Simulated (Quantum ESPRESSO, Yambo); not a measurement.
Two runs on Diamond (Fd-3m, 2 atoms a cell).

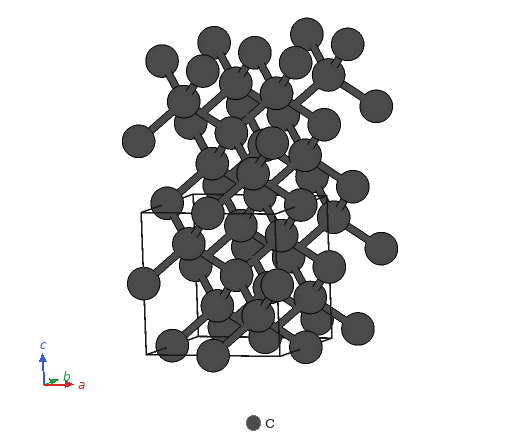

The structure (carbon dark grey). 1×2×2 conventional cells are drawn. Some periodic images of atoms are drawn too.

```
C
1.0
     0.00000    1.78337    1.78337
     1.78337    0.00000    1.78337
     1.78337    1.78337    0.00000
C
2
Direct
  0.00000 0.00000 0.00000
  0.25000 0.25000 0.25000
```

The cell and positions come from the Crystallography Open Database and are kept as given unless a step says otherwise.

The first (Yambo, G0W0 on PBE, norm-conserving files, 6×6×6 mesh, 29 bands, screening to 129.3 eV, Godby-Needs plasmon pole) moved the gap on the mesh from 4.21 eV to 5.46 eV.

Q: What gap does the second give (Yambo, evGW on PBE, norm-conserving files, 6×6×6 mesh, 29 bands, screening to 129.3 eV, Godby-Needs plasmon pole, carried to self-consistency)?

5.89 eV, that is +0.44 eV from the first. Updating W too weakens the screening and widens the gap further.

The 6×6×6 mesh is coarse for this cell, which bears on the long-range parts of exchange and screening.

Measured cost of this study's runs, whether or not they are used above (PBE, C, 2 atoms, cutoff 74 Ry), all on 4 MPI ranks of Arm Neoverse V1, shared host:

| program | run | k-mesh | bands | runs | wall time |
| --- | --- | --- | --- | --- | --- |
| Quantum ESPRESSO's pw.x | SCF | 10×10×10 | – | 1 | 2.1 s |
| Quantum ESPRESSO's pw.x | states at fixed density | 6×6×6 | 29 | 1 | 1.2 s |

Each time is that of one step. Some steps read the files of earlier runs, which need not all be listed here.

[Paths, hosts, dates, memory and timing lines, banners, echoed tables and standing remarks are left out of the program output.]

[Logs are printed without paths, hosts, clocks, repeated set-up lines and the standing remarks that a program may print on its own settings, such as how far it seeks lower states.]

[Runs of the session that timed out or met a known fault of the program may be left out.]

[Hosts, paths, dates, database ids (printed as entryN), source tags and the programs' standing remarks are cut or masked in the printed files.]

[This study's Quantum ESPRESSO runs used version 7.5.]
